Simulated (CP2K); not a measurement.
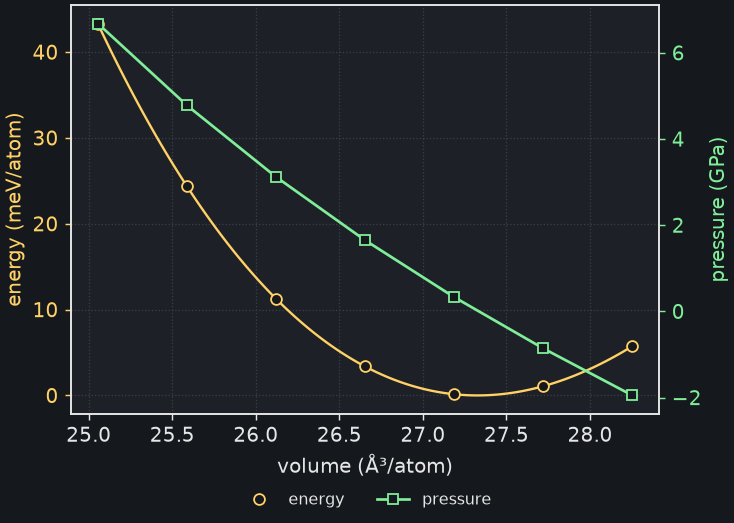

Method: DFT in Gaussian orbitals with a plane-wave density, no spin polarisation; energies at scaled volumes of the given cell, shape and fractions fixed, counted from the fit's minimum, third-order Birch-Murnaghan fit (CP2K 2026.2). Level: PBEsol.

```tsv
setting	value
k mesh	9×9×5
occupations	Fermi–Dirac
smearing width	0.05 eV
potentials	GTH PBE with UZH TZVP basis
density cutoff	6123 eV
program settings	ngrids 4, basis sets Sb TZVP-MOLOPT-PBE-GTH-q5, cutoff ry 450 Ry, rel cutoff ry 60 Ry
```

Cell as given: a = 3.355 Å, b = 3.355 Å, c = 5.470 Å, α = 90.00°, β = 90.00°, γ = 120.00°; 2 atoms.

Caption: Energy and pressure against volume for Sb, space group P6_3/mmc (No. 194).

A third-order Birch–Murnaghan fit gives V0 = 27.33 Å³/atom, B0 = 62.3 GPa and B′ = 4.7. The energy is 43.33 meV/atom at volume 25.05 Å³/atom and 5.76 meV/atom at 28.25 Å³/atom; the lowest computed point is at volume 27.19 Å³/atom (0.14 meV/atom), in a single well. The pressure falls from 6.68 GPa at volume 25.05 Å³/atom to −1.95 GPa at 28.25 Å³/atom, and changes sign near 27.34 Å³/atom.

Note: shape and atomic fractions are frozen while scaling, which makes layered, chain and framework solids too stiff.

The PBEsol equation of state behind this (2 atoms in its input) took 84 s on one thread of Intel Xeon Platinum 8488C (Sapphire Rapids). The host was shared with other jobs.
